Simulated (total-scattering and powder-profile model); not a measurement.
# Reading crystallite size from peak widths: Al₆C₃N₂

Al₆C₃N₂ (space group R3m, No. 160); a = 3.248 Å and c = 40.030 Å. The lines were simulated for Cu Kα₁ and Kα₂ radiation with everything equal but the crystallites: large ones, ones of 30 nm and 5 nm, and ones with a microstrain of 0.2 %. The left panel shows the shape that the simulation gives one line, without its neighbours; the right one shows the widths of all lines. All widths are those of the Kα₁ line alone; the Kα₂ line beside it widens the peak that is measured.

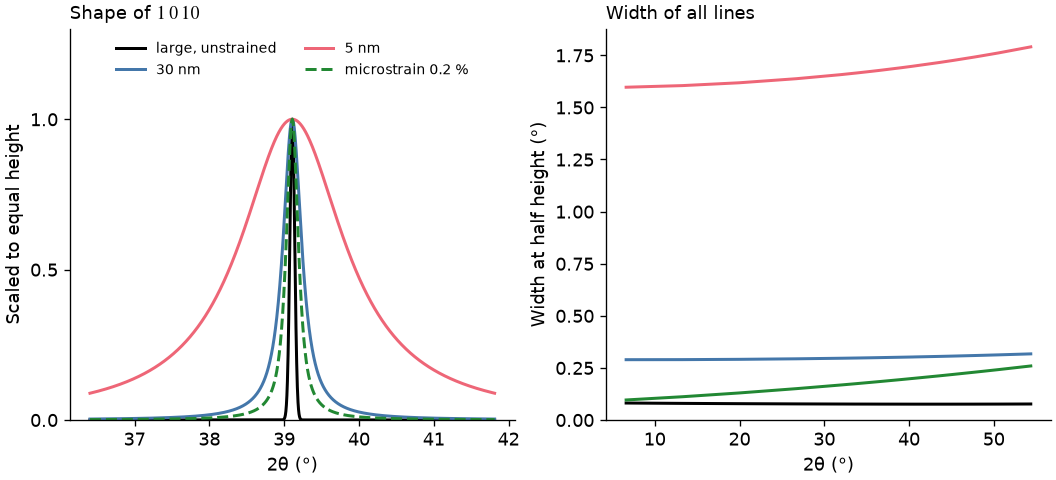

(1 0 10) at 39.1° is 0.076° wide for large, unstrained crystallites, which is the instrument's share, and 1.690° for crystallites of 5 nm. Scherrer's formula D = 0.9λ/(β cos θ), with the difference of 1.615° as β, gives 5.2 nm, close to the 5 nm put in. Microstrain, a spread of the lattice constants, broadens lines by 4ε tan θ and so acts most at high angles (0.096° to 0.259° wide over this range at 0.2 %), while the size broadens them by 1/cos θ, nearly evenly at low angles. That difference tells the two apart.
